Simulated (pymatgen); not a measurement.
# How thermal motion changes the powder pattern of Rh₅Ge₃

Rh₅Ge₃, orthorhombic, space group Pbam (No. 55); a = 5.487 Å, b = 10.492 Å and c = 3.949 Å (computed by DFT). The lines were computed for Cu Kα₁ radiation (1.5406 Å) by kinematic theory, once with the atoms at rest and then with B factors that average 0.27 Å², 0.54 Å² and 1.08 Å². Each pattern is scaled to its strongest line; the right panel compares each line with its height for atoms at rest, relative to the line at the lowest angle.

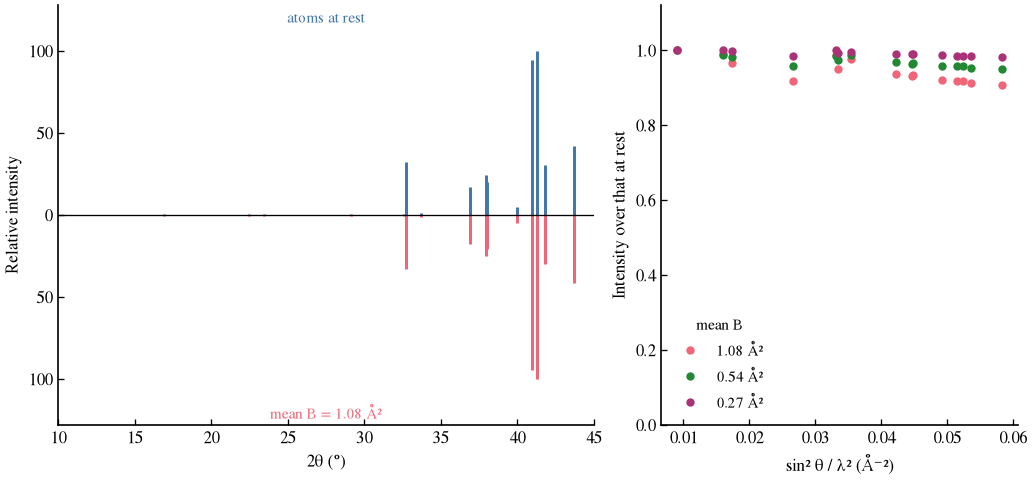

Thermal motion leaves every line where it is and weakens it by exp(−2B sin² θ/λ²), the more the higher the angle. (221) at 43.69°, the line at the highest angle that all runs share, keeps 91 % of its intensity when B averages 1.08 Å², measured against (020) at 16.89°. The formula with that mean B gives 90 %. The run says nothing on whether this crystal structure is the stable one.

What the underlying runs cost (pymatgen, X-ray powder pattern, Ge3Rh5): 4 runs, 1.5 to 1.6 s each, on 1 thread of Arm Neoverse V1, shared host.
